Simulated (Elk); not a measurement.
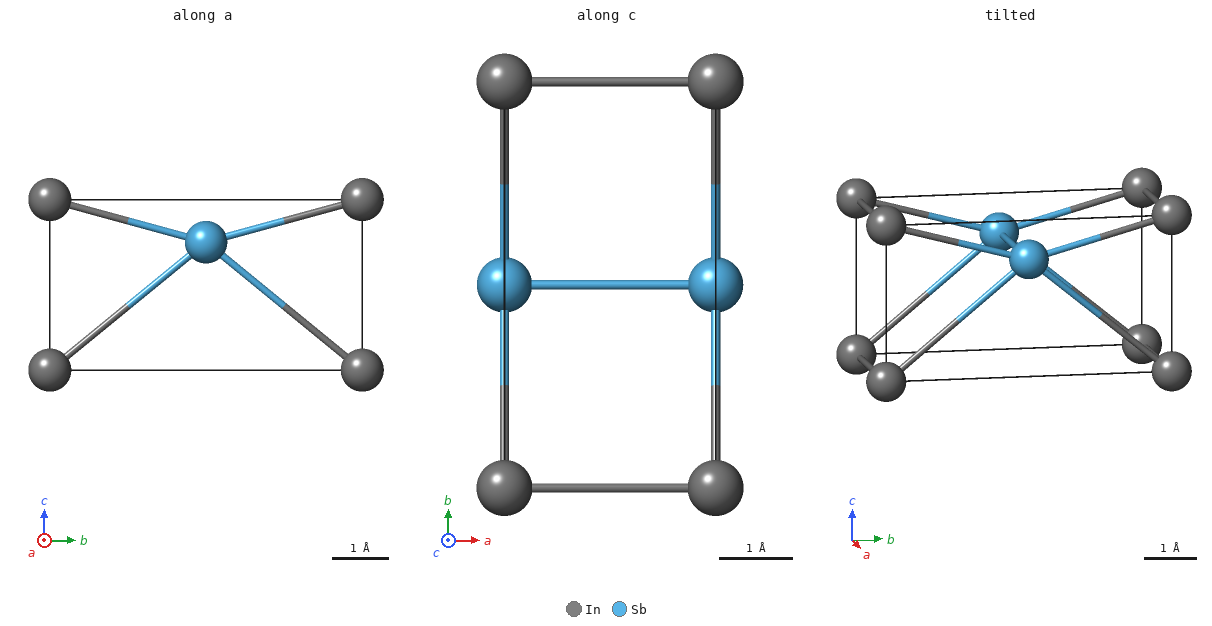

Ball-and-stick representation of a periodic structure, projected along the a axis, along the c axis and slightly off an axis. Atoms at the boundary of the conventional unit cell (the box) are drawn once for each face, edge or corner they touch. Cell: a = 2.919 Å, b = 5.618 Å, c = 3.066 Å, α = 90.00°, β = 90.00°, γ = 90.00°.

It has the composition InSb. It is primitive orthorhombic, space group Pmm2 (No. 25). Counting shared atoms by their share gives 1 In, 1 Sb, or 2 atoms.

Starting structure: a structure as deposited in the Crystallography Open Database. Earlier steps of the study may have refined or changed the cell and positions. An electronic-structure calculation with Elk was run on it.

Run time: the Elk run behind this (2 atoms in its input) took 16 min on one thread (processor not recorded).
